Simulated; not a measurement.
**Tl_Al in AlN (F-43m), charge 0**

One charge state (0) of a substitutional impurity in AlN (F-43m), run in a cell of 54 host atoms with 1 Al taken out and 1 Tl put in.

Calculated with an electronic-structure code; plane-wave PAW DFT, r2SCAN; relaxation and single points of a defect supercell.

### Step 1. Starting point

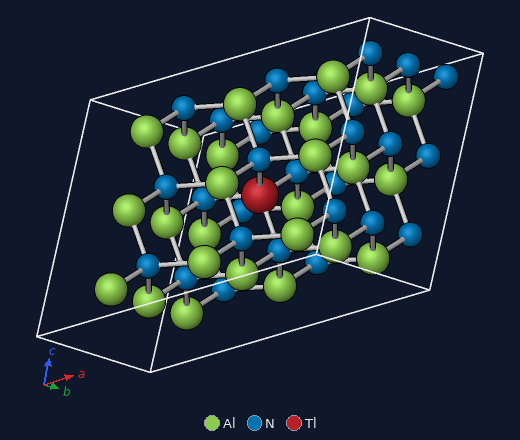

The starting structure, seen slightly off an axis (aluminium green, nitrogen blue, thallium red).

The cell holds 54 atoms: 26 Al, 27 N and 1 Tl. Its edges and angles: a = 9.269 Å, b = 9.269 Å, c = 9.269 Å, α = 60.0°, β = 60.0°, γ = 60.0°. It derives from AlN (space group F-43m). Nearest the centre at fractional (0.333, 0.667, 0.667): Tl35 at 0.00 Å, N34 at 1.89 Å, N30 at 1.89 Å, N18 at 1.89 Å, N36 at 1.89 Å, Al23 at 3.09 Å, Al31 at 3.09 Å, Al5 at 3.09 Å.

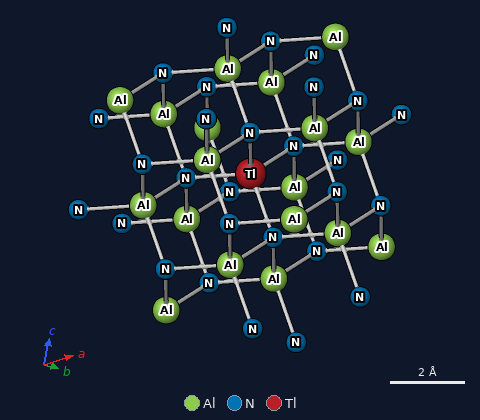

The atoms within 5 Å of the centre.

As a file:

```xyz
54
Lattice="0.0000 6.5542 6.5542 6.5542 0.0000 6.5542 6.5542 6.5542 0.0000" Properties=species:S:1:pos:R:3 pbc="T T T"
Al    0.0000    0.0000    0.0000
N     1.0924    1.0924    1.0924
Al    2.1847    2.1847    0.0000
N     3.2771    3.2771    1.0924
Al    4.3695    4.3695    0.0000
N     5.4618    5.4618    1.0924
Al    2.1847    0.0000    2.1847
N     3.2771    1.0924    3.2771
Al    4.3695    2.1847    2.1847
N     5.4618    3.2771    3.2771
Al    6.5542    4.3695    2.1847
N     7.6466    5.4618    3.2771
Al    4.3695    0.0000    4.3695
N     5.4618    1.0924    5.4618
Al    6.5542    2.1847    4.3695
N     7.6466    3.2771    5.4618
Al    8.7389    4.3695    4.3695
N     9.8313    5.4618    5.4618
Al    0.0000    2.1847    2.1847
N     1.0924    3.2771    3.2771
Al    2.1847    4.3695    2.1847
N     3.2771    5.4618    3.2771
Al    4.3695    6.5542    2.1847
N     5.4618    7.6466    3.2771
Al    2.1847    2.1847    4.3695
N     3.2771    3.2771    5.4618
Al    4.3695    4.3695    4.3695
N     5.4618    5.4618    5.4618
Al    6.5542    6.5542    4.3695
N     7.6466    7.6466    5.4618
Al    4.3695    2.1847    6.5542
N     5.4618    3.2771    7.6466
Al    6.5542    4.3695    6.5542
N     7.6466    5.4618    7.6466
Tl    8.7389    6.5542    6.5542
N     9.8313    7.6466    7.6466
Al    0.0000    4.3695    4.3695
N     1.0924    5.4618    5.4618
Al    2.1847    6.5542    4.3695
N     3.2771    7.6466    5.4618
Al    4.3695    8.7389    4.3695
N     5.4618    9.8313    5.4618
Al    2.1847    4.3695    6.5542
N     3.2771    5.4618    7.6466
Al    4.3695    6.5542    6.5542
N     5.4618    7.6466    7.6466
Al    6.5542    8.7389    6.5542
N     7.6466    9.8313    7.6466
Al    4.3695    4.3695    8.7389
N     5.4618    5.4618    9.8313
Al    6.5542    6.5542    8.7389
N     7.6466    7.6466    9.8313
Al    8.7389    8.7389    8.7389
N     9.8313    9.8313    9.8313
```

The host's dielectric constants go in as inputs: 4.64 for the electrons alone, 8.51 with the ions, computed on the host (DFPT, PBEsol, on the r2SCAN cell), and a cell off the functional's own equilibrium shifts the ionic part.

The cell's shortest repeat is 9.3 Å.

The run is spin-polarised, with the moment locked to 2 μB.

### Step 2. Relaxing the atoms, r2SCAN

Random displacements of about 0.05 Å break the site symmetry at the start, so that the relaxation can reach a distorted minimum if there is one. Forces are taken at one point at (¼, ¼, ¼). The moment is locked at 2 μB to get this spin state; other moments, where tried, are runs of their own.

The input, q0_M2.relax/input.yaml:

```yaml
crystal:
  lattice:
    - [0.0, 6.55418986, 6.55418986]
    - [6.55418986, 0.0, 6.55418986]
    - [6.55418986, 6.55418986, 0.0]
  atoms:
    - { symbol: Al, position: [0.0, 0.0, 0.0] }
    - { symbol: "N", position: [0.08333333, 0.08333333, 0.08333333] }
    - { symbol: Al, position: [0.0, 0.0, 0.33333333] }
    - { symbol: "N", position: [0.08333333, 0.08333333, 0.41666667] }
    - { symbol: Al, position: [0.0, 0.0, 0.66666667] }
    - { symbol: "N", position: [0.08333333, 0.08333333, 0.75] }
    - { symbol: Al, position: [0.0, 0.33333333, 0.0] }
    - { symbol: "N", position: [0.08333333, 0.41666667, 0.08333333] }
    - { symbol: Al, position: [0.0, 0.33333333, 0.33333333] }
    - { symbol: "N", position: [0.08333333, 0.41666667, 0.41666667] }
    - { symbol: Al, position: [0.0, 0.33333333, 0.66666667] }
    - { symbol: "N", position: [0.08333333, 0.41666667, 0.75] }
    - { symbol: Al, position: [0.0, 0.66666667, 0.0] }
    - { symbol: "N", position: [0.08333333, 0.75, 0.08333333] }
    - { symbol: Al, position: [0.0, 0.66666667, 0.33333333] }
    - { symbol: "N", position: [0.08333333, 0.75, 0.41666667] }
    - { symbol: Al, position: [0.0, 0.66666667, 0.66666667] }
    - { symbol: "N", position: [0.08333333, 0.75, 0.75] }
    - { symbol: Al, position: [0.33333333, 0.0, 0.0] }
    - { symbol: "N", position: [0.41666667, 0.08333333, 0.08333333] }
    - { symbol: Al, position: [0.33333333, 0.0, 0.33333333] }
    - { symbol: "N", position: [0.41666667, 0.08333333, 0.41666667] }
    - { symbol: Al, position: [0.33333333, 0.0, 0.66666667] }
    - { symbol: "N", position: [0.41666667, 0.08333333, 0.75] }
    - { symbol: Al, position: [0.33333333, 0.33333333, 0.0] }
    - { symbol: "N", position: [0.41666667, 0.41666667, 0.08333333] }
    - { symbol: Al, position: [0.33333333, 0.33333333, 0.33333333] }
    - { symbol: "N", position: [0.41666667, 0.41666667, 0.41666667] }
    - { symbol: Al, position: [0.33333333, 0.33333333, 0.66666667] }
    - { symbol: "N", position: [0.41666667, 0.41666667, 0.75] }
    - { symbol: Al, position: [0.33333333, 0.66666667, 0.0] }
    - { symbol: "N", position: [0.41666667, 0.75, 0.08333333] }
    - { symbol: Al, position: [0.33333333, 0.66666667, 0.33333333] }
    - { symbol: "N", position: [0.41666667, 0.75, 0.41666667] }
    - { symbol: Tl, position: [0.33333333, 0.66666667, 0.66666667] }
    - { symbol: "N", position: [0.41666667, 0.75, 0.75] }
    - { symbol: Al, position: [0.66666667, 0.0, 0.0] }
    - { symbol: "N", position: [0.75, 0.08333333, 0.08333333] }
    - { symbol: Al, position: [0.66666667, 0.0, 0.33333333] }
    - { symbol: "N", position: [0.75, 0.08333333, 0.41666667] }
    - { symbol: Al, position: [0.66666667, 0.0, 0.66666667] }
    - { symbol: "N", position: [0.75, 0.08333333, 0.75] }
    - { symbol: Al, position: [0.66666667, 0.33333333, 0.0] }
    - { symbol: "N", position: [0.75, 0.41666667, 0.08333333] }
    - { symbol: Al, position: [0.66666667, 0.33333333, 0.33333333] }
    - { symbol: "N", position: [0.75, 0.41666667, 0.41666667] }
    - { symbol: Al, position: [0.66666667, 0.33333333, 0.66666667] }
    - { symbol: "N", position: [0.75, 0.41666667, 0.75] }
    - { symbol: Al, position: [0.66666667, 0.66666667, 0.0] }
    - { symbol: "N", position: [0.75, 0.75, 0.08333333] }
    - { symbol: Al, position: [0.66666667, 0.66666667, 0.33333333] }
    - { symbol: "N", position: [0.75, 0.75, 0.41666667] }
    - { symbol: Al, position: [0.66666667, 0.66666667, 0.66666667] }
    - { symbol: "N", position: [0.75, 0.75, 0.75] }
  host:
    repeats: [3, 3, 3]
    atoms:
      - { symbol: Al, position: [0.0, 0.0, 0.0] }
      - { symbol: "N", position: [0.25, 0.25, 0.25] }
basis:
  ecutwfc: 500
  xc_grid: 2
hamiltonian:
  xc: r2scan
  pseudopotentials: { kind: paw, paw: { folder: soft_1 } }
kpoints:
  mp_grid: { grid: [1, 1, 1], shift: [0.25, 0.25, 0.25] }
magnetization:
  spin_polarized: true
  initial_magnetization: 2
  spin_locking: { lock_magnetization: hard }
scf:
  occupations: { method: fixed }
  max_iter: 80
output:
  forces: true
  charged_corrections:
    epsilon: 4.64
    static_epsilon: 8.51
    defect_position: [0.333333, 0.666667, 0.666667]
relax:
  f_tol: 0.02
  max_steps: 80
  random_displacement: { amplitude: 0.05, seed: 3811 }
checkpoint:
  write: "../q0_M2.relax.run"
  compress: false
  write_wavefunctions: true
  write_every: 100000
```

Run with:

```sh
$ dft run input.yaml --threads 4 --pin off --max-ram 7536MiB --backend cpu --events-out ev --progress --plain --runs-dir out
```

Numbers of over 12 decimals in the logs are rounded to 6 here.

The program printed:

```text
[... repeated set-up lines and file paths are left out, and long positions are rounded to six places ...]
Warning: This run holds its total moment fixed (magnetization.spin_locking.lock_magnetization: hard) and mixes its density by anderson or broyden (scf.mixing.algorithm, typed or taken by auto). [...]
Engine: dft, x86_64-unknown-linux-gnu
Pseudopotentials: kind: paw
Pseudopotential: Al, paw, valence charge 3, recommended cutoff 500 eV (meta_gga), soft_1/Al.paw
Pseudopotential: N, paw, valence charge 5, recommended cutoff 500 eV (meta_gga), soft_1/N.paw
Pseudopotential: Tl, paw, valence charge 13, recommended cutoff 500 eV (meta_gga), soft_1/Tl.paw
Functional definition: r2SCAN
  parameter k0 = 0.174
  parameter k1 = 0.065
  parameter a1 = 4.9479
  exchange = r2scan_x(k0 = k0, k1 = k1, a1 = a1)
  correlation = r2scan_c
Crystal: 54 atoms, lattice volume = 563.102 Å³
Basis set: ecut = 500 eV, 14331 PW (Γ), exchange–correlation on 144×144×144 points (8 copies of the dense FFT grid, shifted against one another)
Bands: 168, of which v1, the nominal top of the filled ones, is band 113 counted from 1 (112 counted from 0)
Symmetry: 1 space group operations
k-points: 1
Non-local potential: Al, projectors of the file, l = 0: 2, l = 1: 2, l = 2: 1
Non-local potential: N, projectors of the file, l = 0: 2, l = 1: 2, l = 2: 1
Non-local potential: Tl, projectors of the file, l = 0: 2, l = 1: 2, l = 2: 2, l = 3: 1
PAW form: soft (Blöchl's): semilocal exchange-correlation on the pseudo side does not see the compensation charge
PAW frozen core: Al, regenerated for the run's functional (the file was generated under x = pbe(κ = 0.804, μ = 0.219515), c = pbe(β = 0.066725))
PAW frozen core: N, regenerated for the run's functional (the file was generated under x = pbe(κ = 0.804, μ = 0.219515), c = pbe(β = 0.066725))
PAW frozen core: Tl, regenerated for the run's functional (the file was generated under x = pbe(κ = 0.804, μ = 0.219515), c = pbe(β = 0.066725))
PAW one-centre angular grid: Al, 302 points (default); XC on 160 Gauss nodes
PAW one-centre angular grid: N, 302 points (default); XC on 160 Gauss nodes
PAW one-centre angular grid: Tl, 590 points (default); XC on 160 Gauss nodes
Initial density: superposition of atomic densities (chi_scale 0.1, normalization cell, long waves kept (reshape's long-wave potential 0.26 eV rms))
Starting moments: Σ|m| = 2 μB on 54 of 54 sites
Initial wavefunctions: pseudopotential atomic-orbital guess
Functional: x = r2scan, c = r2scan; τ floored in thin density (d = 2e-4 eV/Å³)
SCF iter   1: F=—  HF=-35997.241343 eV  |F-HF|=—  |Δ(HF+E_count)|=         —  Δρ=6.77e-2 (↑6.77e-2 ↓6.64e-2)  dr2=1.27e2  dr2_τ=3.68e0  dr2_m=7.02e-2  M=2.000 μB ∫|m|=2.001 μB  β_m=1.20  ethr=3.10e-3  ⟨swp⟩=5.0  Hψ=1160  notcnv=0  defer=102
preconditioner: auto → Resta (q_TF=auto, 2.343 Å⁻¹)  ε∞=3.3  [insulator: Δε(μ)=0.017 eV  Ē_g=15.469 eV  n_scr=112 (ndim 8)  ℏωp=23.5 eV  f_vac=0.000  ε∞_Penn≈3.3]
spin=Collinear: Resta preconditioning applied to the charge; magnetization (m = ρ↑ − ρ↓) channel mixes plain (no charge-response kernel on spin).
SCF iter   2: F=—  HF=-35972.568488 eV  |F-HF|=—  |Δ(HF+E_count)|=    2.47e1  Δρ=3.61e-2 (↑3.51e-2 ↓3.61e-2)  dr2=3.46e1  dr2_τ=2.95e-1  dr2_m=1.58e-1  M=2.000 μB ∫|m|=2.083 μB  β_m=1.20  ethr=3.10e-3  ⟨swp⟩=3.0  Hψ=597  notcnv=0  defer=105  κ⁻¹=1.0e0(r=1)
SCF iter   3: F=—  HF=-35968.477370 eV  |F-HF|=—  |Δ(HF+E_count)|=    4.09e0  Δρ=1.85e-2 (↑1.85e-2 ↓1.78e-2)  dr2=4.73e0  dr2_τ=6.19e-2  dr2_m=6.23e-2  M=2.000 μB ∫|m|=2.162 μB  β_m=1.20  ethr=3.10e-3  ⟨swp⟩=3.0  Hψ=487  notcnv=0  defer=103  κ⁻¹=9.7e-2(r=2)
SCF iter   4: F=—  HF=-35969.087865 eV  |F-HF|=—  |Δ(HF+E_count)|=   6.10e-1  Δρ=1.24e-2 (↑1.24e-2 ↓1.22e-2)  dr2=1.72e0  dr2_τ=2.54e-2  dr2_m=3.50e-3  M=2.000 μB ∫|m|=2.102 μB  β_m=1.20  ethr=2.09e-3  ⟨swp⟩=2.0  Hψ=358  notcnv=0  defer=104  κ⁻¹=8.9e-3(r=3)
SCF iter   5: F=—  HF=-35969.243161 eV  |F-HF|=—  |Δ(HF+E_count)|=   1.55e-1  Δρ=3.97e-3 (↑3.86e-3 ↓3.97e-3)  dr2=1.75e-1  dr2_τ=4.08e-3  dr2_m=3.68e-3  M=2.000 μB ∫|m|=2.094 μB  β_m=1.20  ethr=7.62e-4  ⟨swp⟩=2.0  Hψ=247  notcnv=0  defer=103  κ⁻¹=2.9e-3(r=4)
SCF iter   6: F=—  HF=-35969.286746 eV  |F-HF|=—  |Δ(HF+E_count)|=   4.36e-2  Δρ=1.18e-3 (↑1.06e-3 ↓1.18e-3)  dr2=1.52e-2  dr2_τ=3.56e-4  dr2_m=1.08e-3  M=2.000 μB ∫|m|=2.088 μB  β_m=1.20  ethr=7.74e-5  ⟨swp⟩=2.5  Hψ=439  notcnv=0  defer=105  κ⁻¹=2.9e-4(r=5)
SCF iter   7: F=—  HF=-35969.290961 eV  |F-HF|=—  |Δ(HF+E_count)|=   4.22e-3  Δρ=6.91e-4 (↑6.91e-4 ↓6.79e-4)  dr2=5.48e-3  dr2_τ=1.07e-4  dr2_m=4.84e-5  M=2.000 μB ∫|m|=2.087 μB  β_m=1.20  ethr=6.74e-6  ⟨swp⟩=2.0  Hψ=470  notcnv=0  defer=106  κ⁻¹=7.0e-5(r=6)
SCF iter   8: F=—  HF=-35969.292125 eV  |F-HF|=—  |Δ(HF+E_count)|=   1.16e-3  Δρ=4.00e-4 (↑3.63e-4 ↓4.00e-4)  dr2=1.84e-3  dr2_τ=2.91e-5  dr2_m=3.16e-5  M=2.000 μB ∫|m|=2.086 μB  β_m=1.20  ethr=2.42e-6  ⟨swp⟩=2.0  Hψ=566  notcnv=0  defer=106  κ⁻¹=7.4e-6(r=7)
SCF iter   9: F=—  HF=-35969.292611 eV  |F-HF|=—  |Δ(HF+E_count)|=   4.86e-4  Δρ=1.38e-4 (↑1.30e-4 ↓1.38e-4)  dr2=2.72e-4  dr2_τ=2.95e-6  dr2_m=5.25e-6  M=2.000 μB ∫|m|=2.085 μB  β_m=1.20  ethr=8.13e-7  ⟨swp⟩=2.0  Hψ=469  notcnv=0  defer=106  κ⁻¹=2.2e-6(r=8)
[...]
relax step   3: F+E_penalty+E_count = -35975.73917401 eV  Δ(F+E_penalty+E_count) = -1.446e0 eV  max|allowed force component| = 1.088e0 eV/Å  Δτ_max = 0.1519 Å  (9 SCF iters, dr2 threshold 1.00e-4 eV, accepted)
relax step   4: F+E_penalty+E_count = -35975.89999024 eV  Δ(F+E_penalty+E_count) = -1.608e-1 eV  max|allowed force component| = 3.462e-1 eV/Å  Δτ_max = 0.2000 Å  (7 SCF iters, dr2 threshold 1.00e-4 eV, accepted)
relax step   5: F+E_penalty+E_count = -35975.95043618 eV  Δ(F+E_penalty+E_count) = -5.045e-2 eV  max|allowed force component| = 2.028e-1 eV/Å  Δτ_max = 0.0422 Å  (8 SCF iters, dr2 threshold 1.21e-5 eV, accepted)
relax step   6: F+E_penalty+E_count = -35975.95700005 eV  Δ(F+E_penalty+E_count) = -6.564e-3 eV  max|allowed force component| = 5.256e-2 eV/Å  Δτ_max = 0.0250 Å  (7 SCF iters, dr2 threshold 4.16e-6 eV, accepted)
[...]
relax step   7: F+E_penalty+E_count = -35975.95791858 eV  Δ(F+E_penalty+E_count) = -9.185e-4 eV  max|allowed force component| = 1.193e-2 eV/Å  Δτ_max = 0.0146 Å  (8 SCF iters, accepted)
NSCF: frozen V_eff on 1 k-points
the band table was solved once a step of the walk had ended and its energy, with any forces and stress, was formed, with the checks that follow a solve (1912 applications of the Hamiltonian). They found nothing against the state; [...]
iter 1 solved again at ethr=2.68e-11 eV; its pass at ethr=3.10e-3 eV (dr2=6.07e-8 eV) is discarded
SCF iter   1: F=—  HF=-35975.957919 eV  |F-HF|=—  |Δ(HF+E_count)|=         —  Δρ=2.23e-6 (↑2.17e-6 ↓2.23e-6)  dr2=6.06e-8  dr2_τ=1.03e-9  dr2_m=9.64e-10  M=2.000 μB ∫|m|=2.193 μB  β_m=1.20  ethr=2.68e-11  ⟨swp⟩=1.0  Hψ=940  notcnv=0
SCF iter   2: F=-35975.957919 eV  HF=-35975.957919 eV  |F-HF|=2.65e-8  |Δ(HF+E_count)|=   2.49e-8  Δρ=1.57e-6 (↑1.57e-6 ↓1.57e-6)  dr2=3.08e-8  dr2_τ=4.26e-10  dr2_m=3.82e-11  M=2.000 μB ∫|m|=2.193 μB  ethr=2.68e-11  ⟨swp⟩=3.0  Hψ=653  notcnv=0
SCF 8 converged in 2 iterations: F = -35975.957919 eV  dr2 = 3.08e-8
NSCF: frozen V_eff on 1 k-points
the band table was solved once a step of the walk had ended and its energy, with any forces and stress, was formed, with the checks that follow a solve (1295 applications of the Hamiltonian). They found nothing against the state; [...]
SCF converged after 2 iterations
Stability not checked: this state was not tested for a lower state beside it, because the mixer in use, unlike msr1, does not test its closes by its own steps (another_mixer; see scf.mixing.algorithm and scf.lower_state_search)
Magnetization: 2.0000 μB (114.0000 up, 112.0000 down)
Absolute magnetization: 2.1943 μB (∫|ρ↑−ρ↓|, with the PAW one-centre terms)
Spin contamination: 0.0106 ħ² per cell (⟨S²⟩ above its minimum at these occupations)
Per-site moments (μB) at R_I (Å): [(0.000144178, 0.779487), (0.00178154, 0.779424), (0.000130622, 0.779412), [... 51 left out ...]
Free energy (F): -35975.957919 eV
Harris-Foulkes:  -35975.957919 eV  (|F-HF|=2.65e-8)
Internal energy: -35975.957919 eV  (E = F + TS)
E sigma→0 (E₀):  -35975.957919 eV
Fermi energy:    9.362173 (↑ 10.418449, ↓ 7.748820) eV
--- Per-component energies (eV) ---
  E_band       = 370.012267
  E_kinetic    = 4526.754791
  E_local      = -6636.828030  (includes V_loc(G=0)·N_el)
  E_nonlocal   = 1489.783429
  E_hartree    = 2508.131069
  E_xc         = -2740.844155
  E_vxc        = -3287.967835  (∫ρ·V_xc dr)
  E_paw        = -26077.965462  (= ΣΔE_a)
  E_vpaw       = -915.574966  (= ΣTr[D̂ρ^β])
  E_aug_tail   = -0.000223  (compensation charges beyond the density's cutoff)
  E_vtau       = 177.582615  (kinetic-family band-sum trace: ∫τ·v_τ [+ j·A + Jᵃ·Aᵃ] dr)
  E_ewald      = -9043.667830
  E_core_change = -1.321507  (= ΣΔE_core)
  E_smearing   = -0.000000  (= −TS)
  E_closure    = 0.000000  (closes the sum)
  Σ components = -35975.957919   (vs F -35975.957919, Δ=0.00e0)
--- Forces (eV/Å), atoms counted from 1 ---
  atom   1  Al     0.00877087     0.00013804     0.00300516
  atom   2  N     -0.00294602    -0.00243765    -0.00196686
  [... 2 atoms left out ...]
  atom   5  Al     0.00274478     0.00309549     0.00494976
  [... 7 atoms left out ...]
  atom  13  Al    -0.00042809     0.00046895     0.00208585
  [... 4 atoms left out ...]
  atom  18  N     -0.00993701     0.01032670     0.00341048
  [... 4 atoms left out ...]
  atom  23  Al     0.00089529     0.00422615     0.00567093
  [... 6 atoms left out ...]
  atom  30  N      0.00491689    -0.00607263     0.00275404
  atom  31  Al    -0.00241210     0.00074955     0.00359959
  [... 2 atoms left out ...]
  atom  34  N      0.00056405     0.00003364     0.00054251
  atom  35  Tl    -0.00403130     0.00710065     0.01179479
  atom  36  N     -0.00802941    -0.00187554    -0.00887145
  [... 16 atoms left out ...]
  atom  53  Al     0.00063386    -0.00751691    -0.00728953
  [... 1 atom left out ...]
  max |Σ_I F_I| component: 1.36e-2 eV/Å
--- Band table (eV) ---
  k-point 0 ↑: bands = ["-8.6997", "-8.0145", "-7.7439", "-7.5431", [... 160 left out ...] "18.6397", "18.9723", "19.0685", "19.0845"]
  k-point 0 ↓: bands = ["-8.5816", "-7.8467", "-7.4519", "-7.4398", [... 160 left out ...] "18.6839", "19.0112", "19.0971", "19.1093"]
--- Relaxed structure (7 steps of the walk, 7 accepted, 0 SCFs on fresh bases) ---
  F+E_penalty+E_count = -35975.95791858 eV   max|allowed force component| = 1.193e-2 eV/Å
  atoms:
    - { symbol: Al, position: [-0.000674, 0.000566, 0.000347] }
    - { symbol: N, position: [0.082751, 0.084134, 0.083918] }
    [... 2 atoms left out ...]
    - { symbol: Al, position: [-0.005735, 0.010547, 0.664519] }
    [... 7 atoms left out ...]
    - { symbol: Al, position: [-0.005732, 0.664793, 0.010248] }
    [... 4 atoms left out ...]
    - { symbol: N, position: [0.015551, 0.773290, 0.772911] }
    [... 4 atoms left out ...]
    - { symbol: Al, position: [0.333860, 0.003484, 0.666891] }
    [... 6 atoms left out ...]
    - { symbol: N, position: [0.431208, 0.376675, 0.763089] }
    - { symbol: Al, position: [0.333869, 0.667135, 0.003248] }
    [... 2 atoms left out ...]
    - { symbol: N, position: [0.430998, 0.763212, 0.376908] }
    - { symbol: Tl, position: [0.330385, 0.667991, 0.668129] }
    - { symbol: N, position: [0.430979, 0.763153, 0.762851] }
    [... 16 atoms left out ...]
    - { symbol: Al, position: [0.670442, 0.667046, 0.666801] }
    [... 1 atom left out ...]
```

It took 2.9 min on 4 threads of Intel Xeon Platinum 8259CL at 2.50GHz (Skylake/Cascade Lake), shared host; peak memory 1.9 GiB.

(Continued in part 2 of 2.)

[Logs are printed without paths, hosts, clocks, repeated set-up lines and the standing remarks that a program may print on its own settings, such as how far it seeks lower states.]

[Hosts, paths, dates, database ids (printed as entryN), source tags and the programs' standing remarks are cut or masked in the printed files.]

[A defect's name tells the site on which it was built; relaxed atoms can leave that site.]

[For some hosts the program warned that the k-mesh of the response run may be too coarse for force constants and the static dielectric constant; such warnings are not shown here.]
